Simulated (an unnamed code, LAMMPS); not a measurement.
**Glassy 63SiO2-9CaO-11ZnO-11SrO-6Sc2O3 (mol %) (98 atoms) in motion**

How do the atoms of glassy 63SiO2-9CaO-11ZnO-11SrO-6Sc2O3 (mol %) (98 atoms) move, and what local order do they keep?

Program: the unnamed code. Level of theory: Kohn-Sham DFT, PBE, PAW (set soft_2), plane waves. Results are calculated unless marked as measured.

### Step 1. Set-up

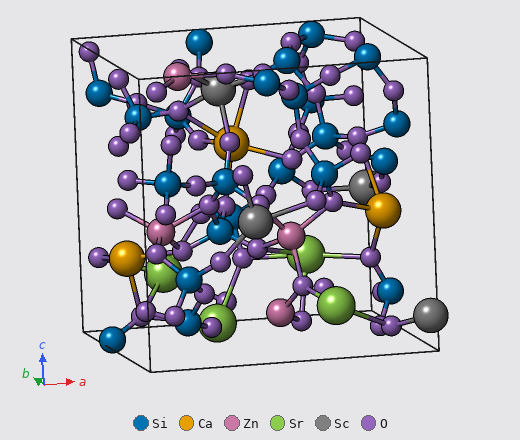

The starting structure, seen slightly off an axis (silicon blue, calcium orange, zinc pink, strontium green, scandium grey, oxygen purple). Bonds to atoms that aren't drawn are left out. Some periodic images of atoms are drawn too.

The cell holds 98 atoms: 22 Si, 3 Ca, 4 Zn, 4 Sr, 4 Sc and 61 O. Cell: a = 11.062 Å, b = 11.062 Å, c = 11.062 Å, α = 90.0°, β = 90.0°, γ = 90.0°. 98 atoms (22 Si, 3 Ca, 4 Zn, 4 Sr, 4 Sc, 61 O) placed at random at 2.93 g/cm³, melted at 4000 K for 10 ps at fixed volume with the Morse and Coulomb pair potential with partial charges (Pedone, Malavasi, Menziani, Cormack and Segre, J. Phys. Chem. B 110, 11780 (2006)). Quenched from 4000 K to 300 K at 25 K/ps and fixed volume, held 10 ps at zero pressure, then minimised at fixed cell.

What the set-up can't give: The quench rate of 25 K/ps far exceeds what a furnace or splat quench reaches, so expect more defects and frozen-in strain than in a real sample. The network of bonds at the start is that of the classical potential that made the cell. Sampling is at Γ alone, for a cell whose shortest periodic width is 11 Å.

### Step 2. Making the structure

A classical potential supplies the starting structure, since it reaches far longer times than DFT.

This step: classical MD, Morse and Coulomb pair potential with partial charges (Pedone, Malavasi, Menziani, Cormack and Segre, J. Phys. Chem. B 110, 11780 (2006)) (LAMMPS 22 Jul 2025 - Update 4).

Input file in.lmp:

```
# melt-quench of Si22Ca3Zn4Sr4Sc4O61
units metal
atom_style charge
boundary p p p
region box block 0 11.2365 0 11.2365 0 11.2365
create_box 6 box
mass 1 28.0850   # Si
mass 2 40.0780   # Ca
mass 3 65.3800   # Zn
mass 4 87.6200   # Sr
mass 5 44.9559   # Sc
mass 6 15.9990   # O
create_atoms 1 random 22 667369 NULL overlap 1.5 maxtry 2000
create_atoms 2 random 3 667376 NULL overlap 1.5 maxtry 2000
create_atoms 3 random 4 667383 NULL overlap 1.5 maxtry 2000
create_atoms 4 random 4 667390 NULL overlap 1.5 maxtry 2000
create_atoms 5 random 4 667397 NULL overlap 1.5 maxtry 2000
create_atoms 6 random 61 667404 NULL overlap 1.5 maxtry 2000
pair_style hybrid/overlay pedone 5.5 coul/long 8.0
pair_coeff * * coul/long
pair_coeff 1 6 pedone 0.340554 2.006700 2.100000 1   # Si-O
pair_coeff 2 6 pedone 0.030211 2.241334 2.923245 5   # Ca-O
pair_coeff 3 6 pedone 0.001221 3.150679 2.851850 1   # Zn-O
pair_coeff 4 6 pedone 0.019623 1.886000 3.328330 3   # Sr-O
pair_coeff 5 6 pedone 0.000333 3.144445 3.200000 2.6   # Sc-O
pair_coeff 6 6 pedone 0.042395 1.379316 3.618701 22   # O-O
set type 1 charge 2.4
set type 2 charge 1.2
set type 3 charge 1.2
set type 4 charge 1.2
set type 5 charge 1.8
set type 6 charge -1.2
kspace_style pppm 1.0e-4
neigh_modify delay 0 every 1 check yes
# [... 22 lines left out ...]
thermo 1666
fix md all npt temp 300 300 0.2 iso 0 0 2
run 5000 post no
unfix md
thermo 100
min_style cg
minimize 0 1e-3 2000 20000
write_dump all custom glass.dump id type xs ys zs modify sort id
```

On the command line:

```bash
lmp -in in.lmp -log none -nocite
```

Numbers of over 12 decimals in the logs are rounded to 6 here.

What it wrote:

```text
LAMMPS (22 Jul 2025 - Update 4)
Created orthogonal box = (0 0 0) to (11.2365 11.2365 11.2365)
Created 22 atoms
Created 3 atoms
Created 4 atoms
Created 4 atoms
Created 4 atoms
Created 61 atoms
PPPM initialization ...
  G vector (1/distance) = 0.37963604
  grid = 12 12 12
  estimated relative force accuracy = 6.4386494e-05
   Step          Time           Temp          PotEng         Press         Density
         0   0              0             -3.9244967      617788.99      2.933012
        78   0.156          0             -14.582757     -19834.491      2.933012
78 steps with 98 atoms
Minimization stats:
[... 38 lines left out ...]
     84966   169.932        279.94503     -14.731756      2387.5448      3.0721635
     85000   170            299.37029     -14.731822     -4011.9853      3.0742204
5000 steps with 98 atoms
   Step          Time           Temp          PotEng         Press         Density
     85000   170            299.37029     -14.731821     -4010.7713      3.0742204
     85015   170.03         299.37029     -14.767818     -1700.8857      3.0742204
15 steps with 98 atoms
Minimization stats:
  Stopping criterion = linesearch alpha is zero
  Energy initial, next-to-last, final =
      -14.731820961411  -14.7678183459249  -14.7678183459249
  Force two-norm initial, final = 12.507299 0.51833971
  Iterations, force evaluations = 15 63
```

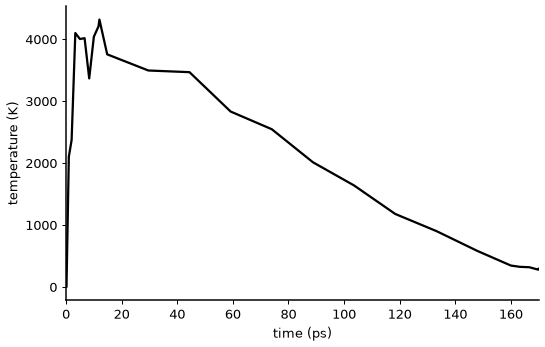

Temperature against time.

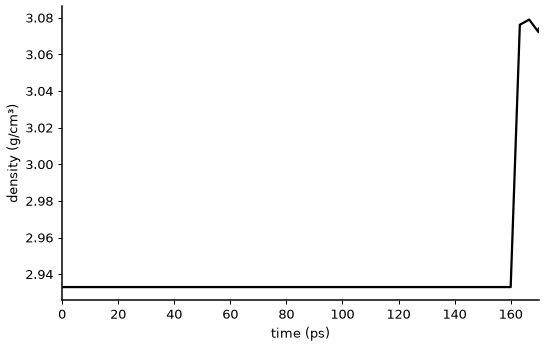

Density, plotted against time.

### Step 3. Single point at the start

The forces at the start show how far the geometry lies from a minimum of this functional.

Input file input.yaml:

```yaml
crystal:
  lattice:
    - [11.06175, 0.0, 0.0]
    - [0.0, 11.06175, 0.0]
    - [0.0, 0.0, 11.06175]
  atoms:
    - { symbol: Si, position: [0.85319, 0.26179, 0.97876] }
    - { symbol: Si, position: [0.66638, 0.16523, 0.60579] }
    - { symbol: Si, position: [0.37882, 0.52328, 0.38184] }
    - { symbol: Si, position: [0.81124, 0.95995, 0.73925] }
    - { symbol: Si, position: [0.33177, 0.88574, 0.729] }
    - { symbol: Si, position: [0.75441, 0.5157, 0.68064] }
    - { symbol: Si, position: [0.98199, 0.63594, 0.56106] }
    - { symbol: Si, position: [0.08208, 0.97084, 0.81266] }
    - { symbol: Si, position: [0.44168, 0.0008, 0.956] }
    - { symbol: Si, position: [0.64822, 0.58911, 0.93567] }
    - { symbol: Si, position: [0.22755, 0.40193, 0.09723] }
    - { symbol: Si, position: [0.11974, 0.1504, 0.61341] }
    - { symbol: Si, position: [0.35624, 0.31398, 0.58141] }
    - { symbol: Si, position: [0.03074, 0.6942, 0.01302] }
    - { symbol: Si, position: [0.79308, 0.83465, 0.98033] }
    - { symbol: Si, position: [0.19244, 0.20363, 0.2732] }
    - { symbol: Si, position: [0.47725, 0.76982, 0.38938] }
    - { symbol: Si, position: [0.68821, 0.9095, 0.5126] }
    - { symbol: Si, position: [0.95979, 0.326, 0.7334] }
    - { symbol: Si, position: [0.58744, 0.22732, 0.86942] }
    - { symbol: Si, position: [0.11994, 0.56041, 0.78403] }
    - { symbol: Si, position: [0.9469, 0.47034, 0.14382] }
    - { symbol: Ca, position: [0.90178, 0.33115, 0.44114] }
    - { symbol: Ca, position: [0.09278, 0.69723, 0.28519] }
    - { symbol: Ca, position: [0.44468, 0.58659, 0.6673] }
    - { symbol: Zn, position: [0.16969, 0.15518, 0.97602] }
    - { symbol: Zn, position: [0.15384, 0.43386, 0.40808] }
    - { symbol: Zn, position: [0.57362, 0.30256, 0.38165] }
    - { symbol: Zn, position: [0.54268, 0.37606, 0.11233] }
    - { symbol: Sr, position: [0.68709, 0.58782, 0.27156] }
    - { symbol: Sr, position: [0.27122, 0.93664, 0.18915] }
    - { symbol: Sr, position: [0.66209, 0.04967, 0.17255] }
    - { symbol: Sr, position: [0.39935, 0.71123, 0.04096] }
    - { symbol: Sc, position: [0.39632, 0.05465, 0.47689] }
    - { symbol: Sc, position: [0.374, 0.44009, 0.87998] }
    - { symbol: Sc, position: [0.98186, 0.92748, 0.43317] }
    - { symbol: Sc, position: [0.97943, 0.01236, 0.12094] }
    - { symbol: O, position: [0.59478, 0.24851, 0.21792] }
    - { symbol: O, position: [0.02618, 0.51995, 0.4847] }
    - { symbol: O, position: [0.81659, 0.90418, 0.1031] }
    - { symbol: O, position: [0.25932, 0.55745, 0.79587] }
    - { symbol: O, position: [0.25339, 0.55834, 0.31877] }
    - { symbol: O, position: [0.60713, 0.8104, 0.44843] }
    - { symbol: O, position: [0.45286, 0.23553, 0.50579] }
    - { symbol: O, position: [0.70863, 0.24522, 0.49709] }
    - { symbol: O, position: [0.60379, 0.03466, 0.53811] }
    - { symbol: O, position: [0.7338, 0.55073, 0.82303] }
    - { symbol: O, position: [0.28374, 0.11671, 0.33972] }
    - { symbol: O, position: [0.26798, 0.31217, 0.20551] }
    - { symbol: O, position: [0.87444, 0.15751, 0.07313] }
    - { symbol: O, position: [0.3468, 0.00344, 0.64582] }
    - { symbol: O, position: [0.39736, 0.88811, 0.39031] }
    - { symbol: O, position: [0.14604, 0.74933, 0.07726] }
    - { symbol: O, position: [0.77679, 0.08976, 0.67923] }
    - { symbol: O, position: [0.12268, 0.13545, 0.16413] }
    - { symbol: O, position: [0.38959, 0.36938, 0.70568] }
    - { symbol: O, position: [0.53983, 0.09594, 0.91059] }
    - { symbol: O, position: [0.41296, 0.90124, 0.85321] }
    - { symbol: O, position: [0.64562, 0.5138, 0.0579] }
    - { symbol: O, position: [0.09993, 0.2739, 0.35883] }
    - { symbol: O, position: [0.21572, 0.32691, 0.97256] }
    - { symbol: O, position: [0.9549, 0.9439, 0.74439] }
    - { symbol: O, position: [0.19067, 0.88157, 0.78256] }
    - { symbol: O, position: [0.76606, 0.92992, 0.87244] }
    - { symbol: O, position: [0.87906, 0.45279, 0.26646] }
    - { symbol: O, position: [0.88873, 0.38964, 0.04055] }
    - { symbol: O, position: [0.50319, 0.32249, 0.93749] }
    - { symbol: O, position: [0.93744, 0.25581, 0.85742] }
    - { symbol: O, position: [0.06739, 0.645, 0.67782] }
    - { symbol: O, position: [0.04359, 0.91103, 0.26299] }
    - { symbol: O, position: [0.95371, 0.61854, 0.11986] }
    - { symbol: O, position: [0.60096, 0.22053, 0.72255] }
    - { symbol: O, position: [0.0591, 0.42953, 0.75287] }
    - { symbol: O, position: [0.79967, 0.95118, 0.43204] }
    - { symbol: O, position: [0.06012, 0.00124, 0.9518] }
    - { symbol: O, position: [0.48978, 0.4569, 0.32409] }
    - { symbol: O, position: [0.71937, 0.252, 0.92617] }
    - { symbol: O, position: [0.09264, 0.44327, 0.14007] }
    [... 14 atom lines left out ...]
    - { symbol: O, position: [0.83747, 0.39228, 0.68887] }
    - { symbol: O, position: [0.317, 0.06347, 0.98678] }
    - { symbol: O, position: [0.00449, 0.24487, 0.62145] }
    - { symbol: O, position: [0.84744, 0.60705, 0.61072] }
    - { symbol: O, position: [0.49899, 0.72508, 0.2537] }
    - { symbol: O, position: [0.69639, 0.72603, 0.97564] }
kpoints:
  mp_grid: { grid: [1, 1, 1] }
hamiltonian:
  xc: pbe
scf:
  occupations: { method: fermi_dirac, width: 0.05 }
output:
  forces: true
```

On the command line:

```bash
dft run input.yaml --threads 4 --pin off --max-ram 8192MiB --backend cpu --events-out ev --progress --plain --runs-dir out
```

What it wrote:

```text
Engine: dft, aarch64-unknown-linux-gnu
Pseudopotentials: kind: paw
Pseudopotential: Si, paw, valence charge 4, recommended cutoff 420 eV (normal), Si.paw
Pseudopotential: Ca, paw, valence charge 10, recommended cutoff 420 eV (normal), Ca.paw
Pseudopotential: Zn, paw, valence charge 12, recommended cutoff 420 eV (normal), Zn.paw
Pseudopotential: Sr, paw, valence charge 10, recommended cutoff 420 eV (normal), Sr.paw
Pseudopotential: Sc, paw, valence charge 11, recommended cutoff 420 eV (normal), Sc.paw
Pseudopotential: O, paw, valence charge 6, recommended cutoff 420 eV (normal), O.paw
[... 5 lines on functional and potentials left out ...]
Crystal: 98 atoms, lattice volume = 1353.541 Å³
Basis set: ecut = 420 eV, 26529 PW (Γ), exchange–correlation on 150×150×150 points (8 copies of the dense FFT grid, shifted against one another)
Bands: 406, of which v1, the nominal top of the filled ones, is band 308 counted from 1 (307 counted from 0)
Symmetry: 1 space group operations
Space group: P1 (ITA 1), of the structure as read, at distance tolerance 1.1e-4 Å
k-points: 1
[... 13 lines on functional and potentials left out ...]
Initial density: superposition of atomic densities (neutral atoms: chi_scale 0, normalization atom), corrected by the library's trained network
Initial wavefunctions: pseudopotential atomic-orbital guess
Functional: x = pbe(κ = 0.804, μ = 0.219515), c = pbe(β = 0.066725)
SCF iter   1: F=—  HF=-90159.288380 eV  |F-HF|=—  |Δ(HF+E_count)|=         —  Δρ=2.37e-3  dr2=1.13e-1  ethr=1.77e-3  ⟨swp⟩=7.0  Hψ=2036  notcnv=0  defer=70
preconditioner: auto → Resta (q_TF=auto, 2.393 Å⁻¹)  ε∞=3.8  [insulator: Δε(μ)=2.775 eV  Ē_g=14.336 eV  σ=0.050 eV  W_gap=1.00  n_scr=304 (ndim 8)  ℏωp=24.1 eV  f_vac=0.125  D(μ)=0.00/eV (n_scr^D=0)  ε∞_Penn≈3.8]
SCF iter   2: F=—  HF=-90159.293550 eV  |F-HF|=—  |Δ(HF+E_count)|=   5.17e-3  Δρ=1.21e-3  dr2=2.77e-2  ethr=1.83e-5  ⟨swp⟩=2.0  Hψ=683  notcnv=0  defer=74
SCF iter   3: F=—  HF=-90159.295253 eV  |F-HF|=—  |Δ(HF+E_count)|=   1.70e-3  Δρ=6.12e-4  dr2=8.88e-3  ethr=4.50e-6  ⟨swp⟩=2.0  Hψ=537  notcnv=0  defer=25
automatic band count: iteration 3 solves 357 bands in place of 406: the levels show a gap, and the empty bands left out lie too high to hold charge; the band table lists the bands solved (type scf.n_extra_bands for more)
SCF iter   4: F=—  HF=-90159.295001 eV  |F-HF|=—  |Δ(HF+E_count)|=   2.52e-4  Δρ=2.54e-4  dr2=1.15e-3  ethr=1.44e-6  ⟨swp⟩=2.0  Hψ=539  notcnv=0  defer=25
SCF iter   5: F=—  HF=-90159.295041 eV  |F-HF|=—  |Δ(HF+E_count)|=   4.01e-5  Δρ=1.48e-4  dr2=3.31e-4  ethr=1.87e-7  ⟨swp⟩=2.0  Hψ=539  notcnv=0  defer=25
SCF iter   6: F=—  HF=-90159.295072 eV  |F-HF|=—  |Δ(HF+E_count)|=   3.12e-5  Δρ=4.99e-5  dr2=4.26e-5  ethr=5.38e-8  ⟨swp⟩=2.0  Hψ=539  notcnv=0  defer=25
SCF iter   7: F=—  HF=-90159.292988 eV  |F-HF|=—  |Δ(HF+E_count)|=   2.08e-3  Δρ=2.44e-5  dr2=9.06e-6  ethr=6.91e-9  ⟨swp⟩=2.0  Hψ=663  notcnv=0  defer=39
SCF iter   8: F=—  HF=-90159.292993 eV  |F-HF|=—  |Δ(HF+E_count)|=   5.48e-6  Δρ=1.18e-5  dr2=2.27e-6  ethr=1.47e-9  ⟨swp⟩=2.0  Hψ=541  notcnv=0  defer=39
SCF iter   9: F=—  HF=-90159.292995 eV  |F-HF|=—  |Δ(HF+E_count)|=   2.02e-6  Δρ=6.20e-6  dr2=5.42e-7  ethr=3.68e-10  ⟨swp⟩=2.0  Hψ=599  notcnv=0  defer=39
SCF iter  10: F=-90159.292996 eV  HF=-90159.292995 eV  |F-HF|=6.08e-8  |Δ(HF+E_count)|=   2.53e-7  Δρ=2.55e-6  dr2=9.75e-8  ethr=1.62e-11  ⟨swp⟩=2.0  Hψ=1263  notcnv=0
SCF 1 converged in 10 iterations: F = -90159.292996 eV  dr2 = 9.75e-8
  greatest PAW one-centre occupation: 0.998 electrons in one spin orbital (limit 2), on the Sc atom at site 34 (counted from 0), in its partial waves of l = 0
SCF converged after 10 iterations
Free energy (F): -90159.292996 eV
Harris-Foulkes:  -90159.292995 eV  (|F-HF|=6.08e-8)
Internal energy: -90159.292996 eV  (E = F + TS)
E sigma→0 (E₀):  -90159.292996 eV
Fermi energy:    6.417428 eV
--- Per-component energies (eV) ---
  E_band       = -3073.195754
  E_kinetic    = 15253.446204
  E_local      = -48406.655915  (includes V_loc(G=0)·N_el)
  E_nonlocal   = 7263.670810
  E_hartree    = 18137.346422
  E_xc         = -7842.686449
  E_vxc        = -8732.824095  (∫ρ·V_xc dr)
  E_paw        = -45477.458661  (= ΣΔE_a)
  E_vpaw       = -4725.666827  (= ΣTr[D̂ρ^β])
  E_aug_tail   = 0.153862  (compensation charges beyond the density's cutoff)
  E_ewald      = -29087.109267
  E_smearing   = -0.000000  (= −TS)
  E_closure    = -0.000000  (closes the sum)
  Σ components = -90159.292996   (vs F -90159.292996, Δ=0.00e0)
--- Forces (eV/Å), atoms counted from 1 ---
  atom   1  Si     0.59652623     0.92087147    -0.84212740
  atom   2  Si     0.45257432    -3.18059965     1.42210018
  atom   3  Si    -0.88462885    -0.13520456     0.24230834
  atom   4  Si    -0.26418512     0.75154811    -1.11668361
  atom   5  Si    -0.59186596     1.49110701     0.66583610
  atom   6  Si     0.94468000     0.20331551     0.84960529
  atom   7  Si    -0.00749477    -1.72162881     1.31315387
  atom   8  Si     0.20248775     0.77108723    -1.50735265
  atom   9  Si    -1.38399751     0.48698019    -0.75807418
  atom  10  Si     0.88602666     0.18754323    -1.56261808
  atom  11  Si    -1.56540395    -1.47504365     0.11822040
  atom  12  Si    -0.18594211    -0.41062974     1.55043012
  atom  13  Si    -0.41791343    -0.12921028    -0.83486604
  atom  14  Si    -0.70377625    -0.48986171    -0.00438732
[...]
atom  97  O      0.65207062    -0.32887742    -1.69494965
  atom  98  O     -1.05175715    -0.16865730     0.51294752
  max |Σ_I F_I| component: 7.71e-5 eV/Å
```

Run time: 13 s. Hardware: 4 threads of Arm Neoverse V2, shared host; peak memory 1.9 GiB.

Read from the output:

```
free energy            : -90159.2930 eV
free energy per atom   : -919.9928 eV/atom
SCF cycles             : 10
r.m.s. force component : 1.006 eV/Å
longest force          : 3.656 eV/Å
Fermi energy           : 6.417 eV
```

The r.m.s. force component of 1.0 eV/Å sets the starting point.

Neighbours are counted within 2.08 Å (O-Si), 2.76 Å (O-Sc), 3.12 Å (O-Sr), 2.38 Å (O-Zn), 2.83 Å (O-Ca).

Length of the force by element and coordination:

| element | coordination | atoms | mean length of the force (eV/Å) | spread | least | most |
| --- | --- | --- | --- | --- | --- | --- |
| Ca | all | 3 | 0.843 | 0.285 | 0.473 | 1.17 |
| Ca | 5 | 2 | 0.681 | 0.207 | 0.473 | 0.888 |
| Ca | 6 | 1 | 1.17 | 0 | 1.17 | 1.17 |
| O | all | 61 | 1.70 | 0.720 | 0.188 | 3.66 |
| O | 2 | 28 | 1.42 | 0.690 | 0.457 | 3.66 |
| O | 3 | 28 | 1.94 | 0.664 | 0.188 | 2.96 |
| O | 4 | 5 | 1.94 | 0.596 | 0.785 | 2.47 |
| Sc | all | 4 | 1.45 | 0.562 | 0.659 | 2.24 |
| Sc | 4 | 1 | 0.659 | 0 | 0.659 | 0.659 |
| Sc | 5 | 2 | 1.79 | 0.445 | 1.35 | 2.24 |
| Sc | 6 | 1 | 1.55 | 0 | 1.55 | 1.55 |
| Si | all | 22 | 1.71 | 0.595 | 0.858 | 3.51 |
| Sr | all | 4 | 0.814 | 0.352 | 0.557 | 1.42 |
| Sr | 4 | 2 | 0.640 | 0.0245 | 0.616 | 0.665 |
| Sr | 6 | 1 | 0.557 | 0 | 0.557 | 0.557 |
| Sr | 7 | 1 | 1.42 | 0 | 1.42 | 1.42 |
| Zn | all | 4 | 0.625 | 0.260 | 0.307 | 1.02 |
| Zn | 3 | 1 | 0.661 | 0 | 0.661 | 0.661 |
| Zn | 4 | 3 | 0.613 | 0.299 | 0.307 | 1.02 |

[end of part 1 of 3]

[Logs are printed without paths, hosts, clocks, repeated set-up lines and the standing remarks that a program may print on its own settings, such as how far it seeks lower states.]

[Hosts, paths, dates, database ids (printed as entryN), source tags and the programs' standing remarks are cut or masked in the printed files.]
